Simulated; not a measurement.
# Sb_O in Al2O3 (R-3c), charge +1, part 2 of 2

Aim: the structure, spin and electronic states of Sb_O in Al2O3 (R-3c) with charge +1. The model is a cell of 80 host atoms with 1 O taken out and 1 Sb put in.

Plane-wave PAW DFT, PBEsol; relaxation and single points of a defect supercell at fixed charge in a uniform background.

So far: The starting structure; Relaxing the atoms, PBEsol.

In doubt: warnings of the run leave room for a lower electronic state (step 2), so energies may not be the lowest and differences between runs may mislead.

**2. Relaxing the atoms, PBEsol (continued)**

Level of this step: plane-wave PAW DFT, PBEsol; relaxation of all atoms of a defect supercell at fixed charge in a uniform background; PAW set soft_1.

The steps of the relaxation:

| step | energy less that of the first step (eV) | largest force component (eV/Å) |
| --- | --- | --- |
| 1 | 0.0000 | 17.3354 |
| 2 | -9.2826 | 7.3111 |
| 3 | -14.3214 | 2.1783 |
| 4 | -14.9169 | 0.5853 |
| 5 | -15.0329 | 0.3574 |
| 6 | -15.0589 | 0.1958 |
| 7 | -15.0754 | 0.2719 |
| 8 | -15.0981 | 0.1414 |
| 9 | -15.1685 | 0.5082 |
| 10 | -15.3237 | 0.7655 |
| 11 | -15.4911 | 1.0055 |
| 12 | -15.5260 | 1.8694 |
| 13 | -15.7424 | 0.8155 |
| 14 | -15.8402 | 0.2166 |
| 15 | -15.8483 | 0.1653 |
| 16 | -15.8511 | 0.0477 |
| 17 | -15.8519 | 0.0191 |

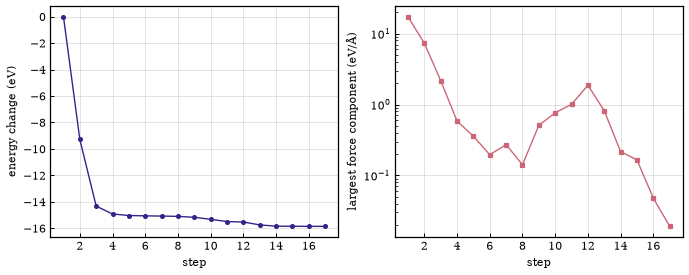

Energy and largest force along the relaxation.

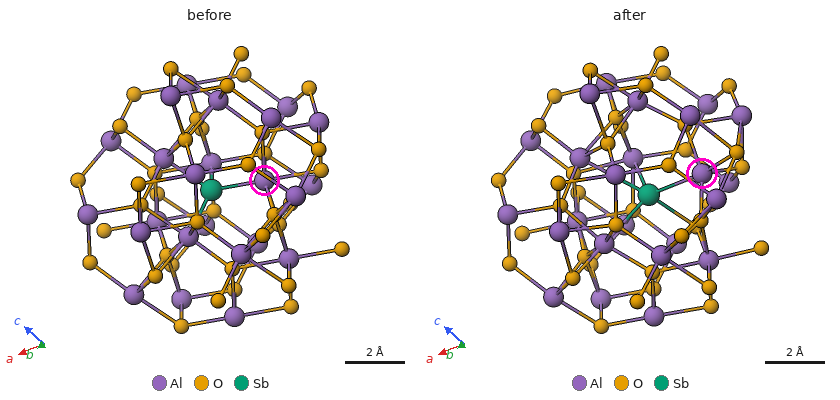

Before and after: the atoms that start within 5 Å of the centre. Al2, which moves most, is ringed if it is among them.

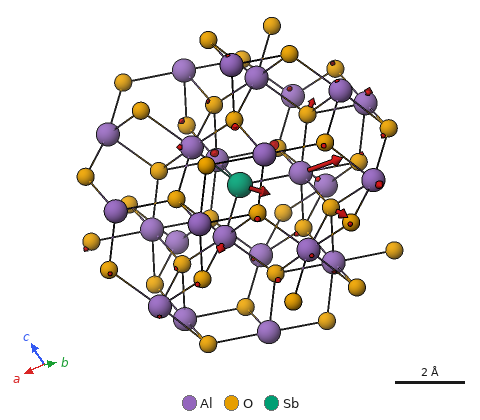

Displacements in the relaxation from the typed sites near the centre, exaggerated, the mean shift taken out; the longest in the cell stands for 1.16 Å.

The atoms that moved most (Å, from the sites as typed, ahead of the random displacement, the mean shift of all atoms taken out):

| atom | dx | dy | dz | length |
| --- | --- | --- | --- | --- |
| Al2 | -1.078 | 0.112 | 0.407 | 1.158 |
| Sb49 | -0.403 | 0.278 | -0.370 | 0.614 |
| O26 | -0.253 | 0.294 | 0.044 | 0.390 |
| O18 | 0.132 | -0.177 | -0.283 | 0.359 |
| Al41 | 0.122 | 0.238 | 0.161 | 0.312 |
| O20 | -0.177 | -0.216 | -0.003 | 0.279 |
| Al53 | 0.043 | -0.189 | -0.189 | 0.270 |
| Al21 | -0.118 | 0.159 | 0.167 | 0.259 |

The largest force component ends at 0.0191 eV/Å, within the tolerance of 0.02 eV/Å. The energy fell by 15.85 eV, counted from the randomly displaced start.

Neighbours of Sb49 at the end:

| atom | distance (Å) |
| --- | --- |
| O47 | 2.153 |
| Al2 | 2.333 |
| Al41 | 2.359 |
| Al53 | 2.386 |
| O18 | 2.658 |
| Al54 | 2.671 |
| O50 | 2.778 |
| O26 | 2.793 |
| O45 | 2.812 |
| O57 | 2.853 |

Among the atoms that came to bonding distance: O47–Sb49 2.15 Å (from 2.73).

**3. Single point on the relaxed structure**

The relaxed structure is kept and the sampling changed to a 2×2×2 shifted mesh. This run also reports how far each state near the gap is spread.

The sampling is now a 2×2×2 shifted mesh.

File qp1.point/input.yaml:

```yaml
crystal:
  checkpoint: "../qp1.relax.run"
  host: checkpoint
total_charge: 1
basis:
  ecutwfc: 420
  xc_grid: 2
hamiltonian:
  xc: pbesol
  pseudopotentials: { kind: paw, paw: { folder: soft_1 }, xc_functional: pbe }
kpoints:
  mp_grid: { grid: [2, 2, 2], shift: [0.5, 0.5, 0.5] }
scf:
  occupations: { method: fermi_dirac, width: 0.01 }
  max_iter: 60
output:
  forces: true
  eigenvalues: true
  charged_corrections:
    epsilon: [3.29, 3.29, 3.26]
    static_epsilon: [9.66, 9.66, 11.75]
    defect_position: [0.625, 0.277916, 0.472084]
  eigenstates: { localisation: true }
  populations: true
  band_densities: [{ bands: [v1, v1] }, { bands: [c1, c1] }]
  write_density: true
  write_potential: true
  volumetric_format: npy
checkpoint:
  read: "../qp1.relax.run"
  write: "../qp1.point.run"
  compress: false
  write_wavefunctions: false
  write_every: 100000
```

The run is started by

```bash
$ dft run input.yaml --threads 4 --pin off --max-ram 7536MiB --backend cpu --events-out ev --progress --plain --runs-dir out
```

Numbers of over 12 decimals in the logs are rounded to 6 here.

The log of the run:

```text
[...]
crystal.checkpoint: the structure is that of <dir>, a `relax` run, at its step 17: its result, under pbesol at a charge of 1 e; 80 atoms read, 0 with a starting moment; crystal.structure_sha256 for this input is
[...]
Crystal: 80 atoms, lattice volume = 684.717 Å³
Basis set: ecut = 420 eV, 13355 PW (Γ), exchange–correlation on 144×144×144 points (8 copies of the dense FFT grid, shifted against one another)
Bands: 276, of which v1, the nominal top of the filled ones, is band 196 counted from 1 (195 counted from 0)
Symmetry: 1 space group operations
[...]
k-points: 4 of 8 (time reversal used)
[...]
Stability of the state it starts from, as read at its close in the unpolarized treatment: not read negative (Ritz values of 1 − χ₀K, real part plus size of imaginary part, from 1.1 to 1.7, by its mixing steps under no symmetry)
[...]
iter 1 solved again at ethr=4.36e-7 eV; its pass at ethr=3.10e-3 eV (dr2=1.71e-3 eV) is discarded
[...]
SCF iter   6: F=-49676.823593 eV  HF=-49676.823593 eV  |F-HF|=2.18e-9  |Δ(HF+E_count)|=   8.68e-9  Δρ=7.81e-7  dr2=4.72e-9  ethr=1.61e-11  ⟨swp⟩=11.2  Hψ=7622  notcnv=0
SCF 1 converged in 6 iterations: F = -49676.823593 eV  dr2 = 4.72e-9
[...]
SCF converged after 6 iterations
Free energy (F): -49676.823593 eV
[...]
Internal energy: -49676.823593 eV  (E = F + TS)
E sigma→0 (E₀):  -49676.823593 eV
Fermi energy:    11.885087 eV
[...]
--- Forces (eV/Å), atoms counted from 1 ---
  atom   1  Al    -0.01096000     0.00682368    -0.01324594
  atom   2  Al    -0.04027795     0.01086060    -0.00431126
  [... 13 atoms left out ...]
  atom  16  O     -0.01922749    -0.01273067    -0.01924859
  [... 24 atoms left out ...]
  atom  41  Al     0.00700408     0.00471261    -0.01914415
  [... 5 atoms left out ...]
  atom  47  O     -0.00789744    -0.02764205    -0.00970665
  [... 1 atom left out ...]
  atom  49  Sb     0.06200691     0.01941548     0.03299976
  [... 3 atoms left out ...]
  atom  53  Al     0.01291773    -0.03089559     0.01730005
  atom  54  Al    -0.00503714    -0.00531582    -0.02028716
  [... 2 atoms left out ...]
  atom  57  O     -0.01194720    -0.00061500     0.02010631
  atom  58  O     -0.01095545     0.01769230    -0.00118192
  [... 21 atoms left out ...]
  atom  80  O     -0.00761626    -0.00535446    -0.01680021
  max |Σ_I F_I| component: 1.10e-5 eV/Å
[...]
F Makov-Payne    = n/a  (the rows are of the electrons' constant alone; dft place-levels tells what screens the charge)
[...]
--- Band table (eV) ---
[...]
[... further k-points left out ...]
--- Löwdin populations: 80 sites ---
  site symbol       q [e]
     0     Al      1.7472
     1     Al      1.9266
  [... 13 atoms left out ...]
    15      O      6.7723
  [... 24 atoms left out ...]
    40     Al      1.9733
  [... 5 atoms left out ...]
    46      O      6.7123
  [... 1 atom left out ...]
    48     Sb     14.5237
  [... 3 atoms left out ...]
    52     Al      1.8976
    53     Al      1.7956
  [... 2 atoms left out ...]
    56      O      6.7555
    57      O      6.7624
  [... 21 atoms left out ...]
    79      O      6.7699
  spilling = 0.007886 (of n_electrons = 392.000000)
--- Band densities, each state counted as filled ---
  window                                       electrons  max residual (eV)  cut levels
  bands: [v1, v1]                               2.000000             1.9e-9           0
  bands: [c1, c1]                               2.000000             8.4e-5           0
```

It took 64 s on 4 threads of Arm Neoverse V1, shared host; peak memory 3.6 GiB; 4.2 min of CPU time.

In the SCF lines HF is the Harris–Foulkes energy and dr2 the Hartree energy of the density residual, in eV; the loop may stop once dr2 is under the threshold and the program's other checks hold. Hψ counts applications of the Hamiltonian.

Under PBEsol at a 2×2×2 shifted mesh the largest force component on this structure is 0.06 eV/Å.

States next to the filling edge at the first k-point, on the run's own zero (eigenstates.tsv). The participation number counts the atoms that a state is spread over, of 80; bands count from 0.

| spin | band | energy (eV) | occupation | participation | largest share on | share |
| --- | --- | --- | --- | --- | --- | --- |
| both | 190 | 7.720 | 2.00 | 30.0 | O79 | 0.09 |
| both | 191 | 7.796 | 2.00 | 38.1 | O15 | 0.05 |
| both | 192 | 7.857 | 2.00 | 41.9 | O15 | 0.05 |
| both | 193 | 8.293 | 2.00 | 4.1 | O18 | 0.46 |
| both | 194 | 10.231 | 2.00 | 6.3 | Sb49 | 0.34 |
| both | 195 | 11.127 | 2.00 | 6.2 | Sb49 | 0.35 |
| both | 196 | 12.653 | 0.00 | 6.2 | Sb49 | 0.34 |
| both | 197 | 14.412 | 0.00 | 76.2 | O29 | 0.02 |
| both | 198 | 15.744 | 0.00 | 61.6 | Al2 | 0.05 |
| both | 199 | 16.206 | 0.00 | 22.6 | Al2 | 0.15 |
| both | 200 | 16.498 | 0.00 | 42.1 | Al2 | 0.08 |

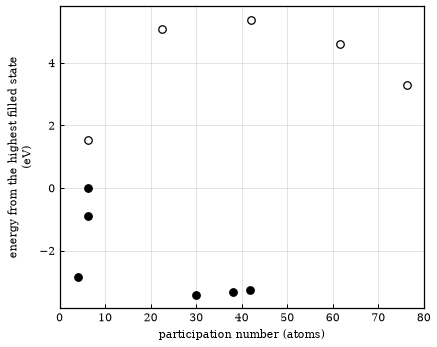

States next to the filling edge at the first k-point: energy against spread. Filled marks are occupied, open marks empty.

Under PBEsol at the first k-point of a 2×2×2 shifted mesh, the highest filled state is spread over 6 of 80 atoms, and the lowest empty one, 1.53 eV above it, is spread over 6 of 80 atoms.

Löwdin populations of the atoms near the centre, and their excess over far atoms of the same element, which can also hold differences between inequivalent host sites (the log counts sites from 0):

| atom | distance from the centre (Å) | electrons | excess |
| --- | --- | --- | --- |
| Sb49 | 0.61 | 14.524 | - |
| Al54 | 2.08 | 1.796 | 0.064 |
| Al41 | 2.17 | 1.973 | 0.242 |
| Al53 | 2.24 | 1.898 | 0.166 |
| O57 | 2.51 | 6.756 | -0.015 |
| O80 | 2.59 | 6.770 | 0.000 |
| O16 | 2.60 | 6.772 | 0.002 |
| O58 | 2.65 | 6.762 | -0.008 |

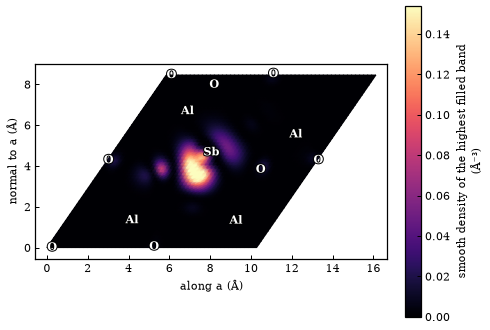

Smooth density of the highest filled band in the ab plane at fractional z = 0.472, through the centre, with atoms of Al and O and Sb within 0.45 Å of it.

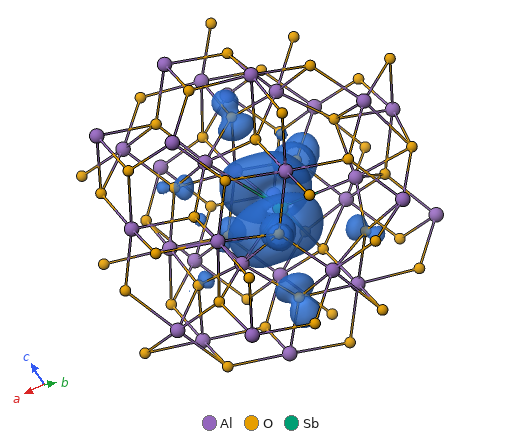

Surface of smooth density of the highest filled band = 0.031 Å⁻³, which holds about 70 % of the integral of its size. Atoms within 5.5 Å of the centre are drawn.

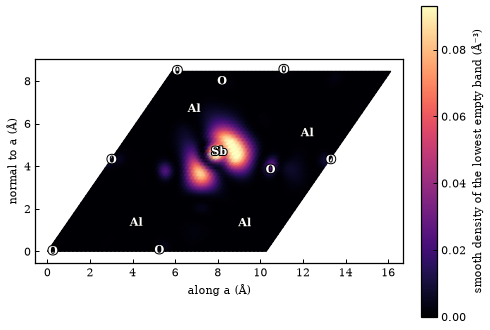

Smooth density of the lowest empty band in the ab plane at fractional z = 0.472, through the centre, with atoms of Al and O and Sb within 0.45 Å of it.

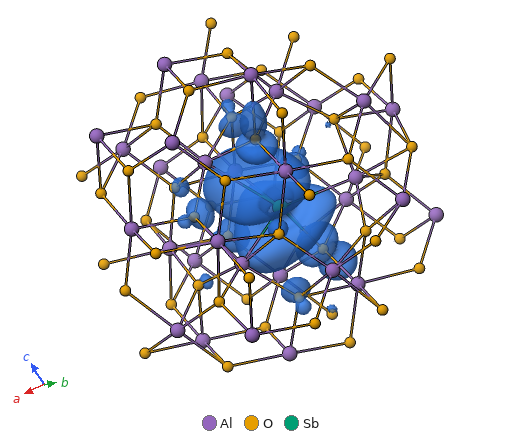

Surface of smooth density of the lowest empty band = 0.024 Å⁻³, which holds about 70 % of the integral of its size. Atoms within 5.5 Å of the centre are drawn.

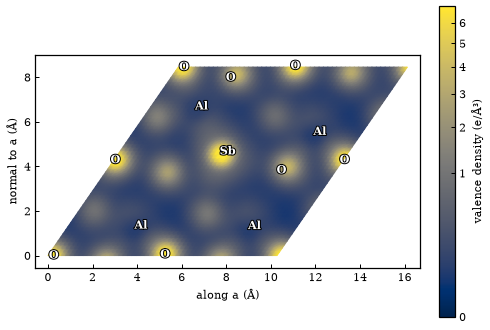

Valence density in the ab plane at fractional z = 0.472, through the centre, with atoms of Al and O and Sb within 0.45 Å of it. It is the smooth field of the valence electrons, not physical close to the nuclei. The colour scale is stretched toward low values.

From the caveats of place-levels on the PBEsol run of this state at a 2×2×2 shifted mesh, each cut to its opening words:

- charge +1: it parts from the run at its places by a charge that spreads by about 1.4 Å along one vector (1.4 Å or more is wide), by its potential at epsilon [3.29, 3.29, [...]
- charge +1: its alignment with the host at atomic sites is doubtful: the mean over the far sites moves by -0.0514 eV from their farther parts to their nearer, more than [...]
- charge +1: its displacements don't fall off away from the defect: farther atoms stand 0.058 Å off the host's places

**4. Outcome**

| Property | Result |
| --- | --- |
| charge | +1 |
| total moment | none, the run has no spin polarisation |
| energy gained in the first finished relaxation of this state as set up | 15.85 eV, from the randomly displaced start |
| largest displacement from the ideal sites | 1.16 Å |
| neighbours of Sb49 | O 2.15, Al 2.33, Al 2.36, Al 2.39, O 2.66, Al 2.67 Å |
| move of Sb49 off its site | 0.61 Å |
| highest filled state at the first k-point | spread over 6 of 80 atoms |
| lowest empty state at the first k-point | 1.53 eV above it, spread over 6 of 80 atoms |

At charge +1 the cell relaxes by 15.85 eV from its start (a figure that depends in part on that start) in its first finished relaxation; after the last one (PBEsol) atoms stand up to 1.16 Å from the ideal sites; at the first k-point the highest filled state is spread over 6 of 80 atoms and the lowest empty one lies 1.53 eV above it. place-levels (PBEsol) holds charge +1 at 0 μB (lowest) and 2 μB (0.71 eV over the lowest), and puts (+1/0) at 4.00 eV above the valence top, with a gap of 6.04 eV. The energy fell by 15.852 eV from the randomly displaced start; against the sites as typed, Al2 ends farthest off, by 1.16 Å, once the mean shift is taken out. Sb49 ends 0.61 Å from where it was put, so the defect's name tells the start alone. Against a neutral run at the same places, place-levels reads the difference in charge as wide (1.38 Å where it is widest against the cell, wide from 1.36 Å); the carrier so read can be that of either run. Keep in mind: PBEsol makes the gap too small and tends to spread out bound carriers; spin–orbit coupling, which can matter with heavy atoms, is left out.

[Logs are printed without paths, hosts, clocks, repeated set-up lines and the standing remarks that a program may print on its own settings, such as how far it seeks lower states.]

[Hosts, paths, dates, database ids (printed as entryN), source tags and the programs' standing remarks are cut or masked in the printed files.]

[A defect's name tells the site on which it was built; relaxed atoms can leave that site.]

[For some hosts the program warned that the k-mesh of the response run may be too coarse for force constants and the static dielectric constant; such warnings are not shown here.]
